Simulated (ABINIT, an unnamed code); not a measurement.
# AlN (P6_3mc): elastic constants by linear response, part 3 of 4

Aim: elastic and dielectric response of AlN (P6_3mc).

ABINIT 10.8.3; DFT LDA, scalar-relativistic, plane waves, PseudoDojo norm-conserving pseudopotentials.

So far. Step 5 (Linear response at Γ): The acoustic modes at Γ come out as far as 0.3 cm⁻¹ from zero, where they should vanish, a small numerical error; the Born charges miss their sum rule by 0.0014 e, which is good. Step 6 (Modes with the sum rule): The rule moves no optical mode by more than 0.1 cm⁻¹.

The database entry behind the starting cell differs from later determinations by our own check (inner coordinate u about 0.002 short), so it need not match the best structure at ambient conditions.

### Step 8. Cross-check with the unnamed code

The same cell, potentials and cutoff go through another code, on another k mesh. Its k mesh is centred on Γ.

This step: DFT LDA, scalar-relativistic, plane waves, PseudoDojo norm-conserving pseudopotentials (unnamed code).

input.yaml reads:

```yaml
crystal:
  lattice:
    - [3.0822249607, 0.0, 0.0]
    - [-1.5411124804, 2.6692851162, 0.0]
    - [0.0, 0.0, 4.9336054437]
  atoms:
    - { symbol: Al, position: [0.3333333333, 0.6666666667, -0.0009757855] }
    - { symbol: Al, position: [0.6666666667, 0.3333333333, 0.4990242145] }
    - { symbol: "N", position: [0.3333333333, 0.6666666667, 0.3809757855] }
    - { symbol: "N", position: [0.6666666667, 0.3333333333, 0.8809757855] }
kpoints:
  mp_grid: { grid: [9, 9, 4] }
hamiltonian:
  xc: lda
  pseudopotentials: { kind: nc, accuracy: standard }
scf:
  occupations: { method: fixed }
output:
  eigenvalues: true
basis:
  ecutwfc: 1197.301
phonons:
  method: dfpt
  dielectric: true
  rigid_motions: translations
```

Started as:

```console
$ dft run input.yaml --threads 4 --pin off --max-ram 16384MiB --backend cpu --events-out ev --progress --plain --runs-dir out
```

What it wrote:

```text
Engine: dft, x86_64-unknown-linux-gnu
Pseudopotentials: kind: nc
Pseudopotential: Al, nc, valence charge 3, recommended cutoff 598.650497 eV (normal), Al.nc.paw (PseudoDojo's, or run here from an input of PseudoDojo's; its table is named by hamiltonian.pseudopotentials.accuracy)
Pseudopotential: N, nc, valence charge 5, recommended cutoff 1142.878222 eV (normal), N.nc.paw (PseudoDojo's, or run here from an input of PseudoDojo's; its table is named by hamiltonian.pseudopotentials.accuracy)
Functional definition: SPW92
  exchange = slater_x
  correlation = pw_c
Crystal: 4 atoms, lattice volume = 40.590 Å³
Basis set: ecut = 1197.301 eV, 3849 PW (Γ), exchange–correlation on 72×72×120 points (8 copies of the dense FFT grid, shifted against one another)
Bands: 12, of which v1, the nominal top of the filled ones, is band 8 counted from 1 (7 counted from 0)
Symmetry: 12 space group operations
k-points: 95 of 324 (irreducible under 2 space group operations, time reversal used)
Non-local potential: Al, projectors of the file, l = 0: 2, l = 1: 2, l = 2: 2
Non-local potential: N, projectors of the file, l = 0: 2, l = 1: 2
Initial density: superposition of atomic densities (chi_scale 0.1, normalization cell, long waves kept (reshape's long-wave potential 0.00 eV rms))
Initial wavefunctions: pseudopotential atomic-orbital guess
Functional: x = slater, c = lda
SCF iter   1: F=—  HF=-702.211494 eV  |F-HF|=—  |Δ(HF+E_count)|=         —  Δρ=1.49e-1  dr2=1.05e1  ethr=3.10e-3  ⟨swp⟩=5.0  Hψ=6544  notcnv=0  defer=183
preconditioner: auto → none  [insulator: Δε(μ)=5.940 eV  Ē_g=14.513 eV  n_scr=2 (ndim 8)  ℏωp=23.3 eV  f_vac=0.000  ε∞_Penn≈3.6]
SCF iter   2: F=—  HF=-699.409622 eV  |F-HF|=—  |Δ(HF+E_count)|=    2.80e0  Δρ=7.59e-2  dr2=1.38e0  ethr=3.10e-3  ⟨swp⟩=4.8  Hψ=4057  notcnv=0  defer=188
SCF iter   3: F=—  HF=-699.013955 eV  |F-HF|=—  |Δ(HF+E_count)|=   3.96e-1  Δρ=2.15e-2  dr2=9.37e-2  ethr=3.10e-3  ⟨swp⟩=2.4  Hψ=2758  notcnv=0  defer=188
SCF iter   4: F=—  HF=-698.991400 eV  |F-HF|=—  |Δ(HF+E_count)|=   2.26e-2  Δρ=1.33e-3  dr2=2.28e-4  ethr=5.86e-4  ⟨swp⟩=2.0  Hψ=1338  notcnv=0  defer=190
SCF iter   5: F=—  HF=-698.991300 eV  |F-HF|=—  |Δ(HF+E_count)|=   9.99e-5  Δρ=1.62e-4  dr2=4.78e-6  ethr=1.43e-6  ⟨swp⟩=2.0  Hψ=1920  notcnv=0  defer=190
SCF iter   6: F=—  HF=-698.991300 eV  |F-HF|=—  |Δ(HF+E_count)|=   6.79e-7  Δρ=1.44e-5  dr2=3.41e-8  ethr=2.98e-8  ⟨swp⟩=2.3  Hψ=1678  notcnv=0  defer=76
SCF iter   7: F=—  HF=-698.991315 eV  |F-HF|=—  |Δ(HF+E_count)|=   1.56e-5  Δρ=1.42e-6  dr2=5.13e-10  ethr=2.13e-10  ⟨swp⟩=2.5  Hψ=1914  notcnv=0  defer=2
SCF iter   8: F=-698.991315 eV  HF=-698.991315 eV  |F-HF|=2.27e-12  |Δ(HF+E_count)|=  1.45e-10  Δρ=2.31e-7  dr2=7.82e-12  ethr=1.00e-12  ⟨swp⟩=9.0  Hψ=8722  notcnv=0
SCF 1 converged in 8 iterations: F = -698.991315 eV  dr2 = 7.82e-12
NSCF: frozen V_eff on 4 k-points
DFPT response loops at Γ: preconditioner auto → none (the input reference at scf.mixing.eps_inf says where Resta's filter doesn't serve); β = 0.50; Broyden in place of MSR1
── the response to a field inside a basis, on 10×10×4 k-points: an SCF that follows is theirs, and a resumed run solves both again ──
Bands: 9, of which v1, the nominal top of the filled ones, is band 8 counted from 1 (7 counted from 0)
k-points: 60 of 400 (irreducible under 4 space group operations, time reversal used)
Initial density: handed on by an earlier stage of this run
Initial wavefunctions: pseudopotential atomic-orbital guess (no wavefunctions were taken with the density)
Eigensolver: Dense (60 Hₖ)
SCF iter   1: F=—  HF=-698.988565 eV  |F-HF|=—  |Δ(HF+E_count)|=         —  Δρ=7.29e-5  dr2=3.31e-7  ethr=1.00e-1
preconditioner: auto → none  [insulator: Δε(μ)=5.104 eV  Ē_g=11.250 eV  n_scr=2 (ndim 8)  ℏωp=23.3 eV  f_vac=0.001  ε∞_Penn≈5.3]
SCF iter   2: F=-698.988566 eV  HF=-698.988566 eV  |F-HF|=1.24e-7  |Δ(HF+E_count)|=   3.63e-7  Δρ=3.66e-5  dr2=8.49e-8  ethr=2.07e-9
SCF 1 converged in 2 iterations: F = -698.988566 eV  dr2 = 8.49e-8
DFPT response loops at Γ: mixed as the last ones told, above
WARN: field response: ε∞ stands inside a basis, on 10×10×4 points; the force constants stand on the 9×9×4 k-mesh, whose period is 12.96 times the interband length at k = (0.0000, 0.0000, 0.0000), direct gap 4.491 eV, under 14: take them and everything formed from them as unconverged, and compare with a denser kpoints.mp_grid
SCF converged after 8 iterations
Free energy (F): -698.991315 eV
Harris-Foulkes:  -698.991315 eV  (|F-HF|=2.27e-12)
Internal energy: -698.991315 eV  (E = F + TS)
E sigma→0 (E₀):  -698.991315 eV
Fermi energy:    7.135737 eV
--- Per-component energies (eV) ---
  E_band       = 29.784754
  E_kinetic    = 449.532954
  E_local      = -431.017280  (includes V_loc(G=0)·N_el)
  E_nonlocal   = -39.148503
  E_hartree    = 151.315562
  E_xc         = -232.170603
  E_vxc        = -252.213507  (∫ρ·V_xc dr)
  E_ewald      = -597.503444
  E_smearing   = -0.000000  (= −TS)
  E_closure    = 0.000000  (closes the sum)
  Σ components = -698.991315   (vs F -698.991315, Δ=0.00e0)
--- Band table (eV; the first three rows and the last of 95) ---
  k-point 0: bands = [... 4 lower, 6.2427, 6.9074, 6.9074, 7.1357, 11.6267, 13.9355, 17.8352, 18.3150]
  k-point 1: bands = [... 4 lower, 6.3352, 6.3352, 6.8052, 6.8052, 12.5485, 14.0712, 17.4915, 18.2846]
  k-point 2: bands = [... 4 lower, 6.5653, 6.5653, 6.5653, 6.5653, 13.8056, 13.8056, 17.5162, 17.5162]
  k-point 94: bands = [... 4 lower, 4.4840, 4.4840, 6.0219, 6.0219, 13.7224, 13.7224, 16.5185, 16.5185]
--- Phonons (Γ-DFPT): 4 representative perturbations + reference, on 95 of 324 k-points (Σ response iterations 12) ---
  k mesh reduced under 2 symmetry operations, with k and −k counted as one. Each operation leaves every solved perturbation unchanged. A smaller set is not considered because the run solves the response to a homogeneous field
  ASR residual: 1.301e-4 → 0.000e0 eV/Å²; symmetrization residual: 1.650e-6 eV/Å²
  ASR residual per site (eV/Å²): 3.11e-5 3.11e-5 1.30e-4 1.30e-4
  Γ frequencies (cm⁻¹): 0.00 0.00 0.00 241.58 241.58 554.74 625.19 672.65 672.65 683.34 683.34 735.72
  ε∞ (high-frequency dielectric tensor):
        4.347229    -0.000000    -0.000000
       -0.000000     4.347229    -0.000000
       -0.000000    -0.000000     4.565126
  ε⁰ (static dielectric tensor: ions relaxed, cell fixed):
        7.890011    -0.000000    -0.000000
       -0.000000     7.890011    -0.000000
       -0.000000    -0.000000     9.365321
  ε⁰ − ε∞ (ionic part):
        3.542782    -0.000000    -0.000000
       -0.000000     3.542782    -0.000000
       -0.000000    -0.000000     4.800195
  softest optical mode at Γ: 241.58 cm⁻¹; the repairs (sum rule, projections) moved no ω² at Γ by more than (1.71 cm⁻¹)²
  Born effective charges Z* (e; rows j = field, columns β = displacement):
    site 0:
         2.50824   -0.00000   -0.00000
        -0.00000    2.50824   -0.00000
        -0.00000   -0.00000    2.67119
    site 1:
         2.50824   -0.00000   -0.00000
        -0.00000    2.50824   -0.00000
        -0.00000   -0.00000    2.67119
    site 2:
        -2.50824    0.00000    0.00000
         0.00000   -2.50824    0.00000
         0.00000   -0.00000   -2.67119
    site 3:
        -2.50824    0.00000    0.00000
         0.00000   -2.50824    0.00000
         0.00000    0.00000   -2.67119
  Z* charge neutrality: 2.204e-3 e pre-enforcement
  solved inside a basis spanned on kpoints, on 10×10×4 k-points, its susceptibility summed on 12×12×6: ε∞ is read to err by 1.2e-2, Z* by 1.1e-2 e (field_mesh: kpoints solves on kpoints); Z* is corrected for what the basis lacks
  optical modes at Γ without the LO–TO term, one row a degenerate level:
      ω (cm⁻¹)  modes    IR ((D/Å)²/amu)
        241.58      2             0.0000
        554.74      1             0.0000
        625.19      1            35.7068
        672.65      2             0.0000
        683.34      2            62.9666
        735.72      1             0.0000
  optical modes at Γ + LO–TO along q̂ = [1.0000, 0.0000, 0.0000]:
      ω (cm⁻¹)  modes    IR ((D/Å)²/amu)
        241.58      2             0.0000
        554.74      1             0.0000
        625.19      1            35.7068
        672.65      2             0.0000
        683.34      1            31.4833
        735.72      1             0.0000
        920.59      1            31.4833
  optical modes at Γ + LO–TO along q̂ = [0.0000, 1.0000, 0.0000]:
      ω (cm⁻¹)  modes    IR ((D/Å)²/amu)
        241.58      2             0.0000
        554.74      1             0.0000
        625.19      1            35.7068
        672.65      2             0.0000
        683.34      1            31.4833
        735.72      1             0.0000
        920.59      1            31.4833
  optical modes at Γ + LO–TO along q̂ = [0.0000, 0.0000, 1.0000]:
      ω (cm⁻¹)  modes    IR ((D/Å)²/amu)
        241.58      2             0.0000
        554.74      1             0.0000
        672.65      2             0.0000
        683.34      2            62.9666
        735.72      1             0.0000
        895.47      1            35.7068
```

Elapsed: 67 s, on 4 threads of Intel Xeon Platinum 8175M at 2.50GHz (Skylake/Cascade Lake), shared host; peak memory 1.2 GiB.

This step gave:

```
sum-rule residual before enforcement             : 1.30e-4 eV/Å²
miss of the charge sum rule                      : 0.002204 e
estimated error of the dielectric tensor         : 0.01206
estimated error of the Born charges              : 0.01137 e
highest optical zone-centre mode (no LO-TO term) : 735.7 cm⁻¹
lowest optical zone-centre mode                  : 241.6 cm⁻¹
mean high-frequency dielectric constant          : 4.420
mean static dielectric constant                  : 8.382
```

Transverse modes. Lines of the infrared spectrum (strongest = 100):

| position (cm⁻¹) | label | IR intensity ((D/Å)²/amu), degenerate modes summed, relative |
| --- | --- | --- |
| 242 | E2 | 0.0 |
| 555 | B1 | 0.0 |
| 625 | A1 | 57 |
| 673 | E2 | 0.0 |
| 683 | E1 | 100 |
| 736 | B1 | 0.0 |

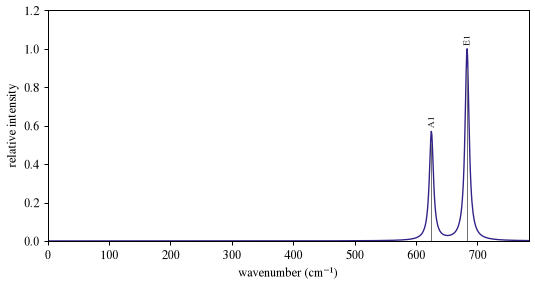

The infrared spectrum, broadened with Lorentzians of width 8 cm⁻¹; bars mark the lines.

The log warns that the force constants on this k mesh are to be taken as unconverged.

### Step 9. Side by side: ABINIT PseudoDojo and the unnamed code, PseudoDojo

Worked out from the results:

```
root-mean-square difference : 0.06 cm⁻¹
largest difference          : 0.11 cm⁻¹
```

Frequencies side by side, by row:

| q (reciprocal lattice) | mode | ABINIT PseudoDojo (cm⁻¹) | unnamed code, PseudoDojo (cm⁻¹) |
| --- | --- | --- | --- |
| 0 0 0 | 1 | 0 | 0 |
| 0 0 0 | 2 | 0 | 0 |
| 0 0 0 | 3 | 0 | 0 |
| 0 0 0 | 4 | 241.5 | 241.6 |
| 0 0 0 | 5 | 241.5 | 241.6 |
| 0 0 0 | 6 | 554.8 | 554.7 |
| 0 0 0 | 7 | 625.2 | 625.2 |
| 0 0 0 | 8 | 672.5 | 672.6 |
| 0 0 0 | 9 | 672.5 | 672.6 |
| 0 0 0 | 10 | 683.4 | 683.3 |
| 0 0 0 | 11 | 683.4 | 683.3 |
| 0 0 0 | 12 | 735.8 | 735.7 |

The two runs side by side. Further quantities:

| quantity | ABINIT PseudoDojo | unnamed code, PseudoDojo |
| --- | --- | --- |
| mean ε∞ | 4.422 | 4.42 |
| largest Born charge in size (e; the first before, the second after the charge sum rule) | 2.563 | 2.563 |

At the zone centre the largest difference (acoustic modes at Γ apart) is 0.01 % of the highest mode.

(Part 3 of 4 ends here.)

[Host names and launcher messages were left out of these logs when they were recorded.]

[Logs are printed without paths, hosts, clocks, repeated set-up lines and the standing remarks that a program may print on its own settings, such as how far it seeks lower states.]

[Hosts, paths, dates, database ids (printed as entryN), source tags and the programs' standing remarks are cut or masked in the printed files.]
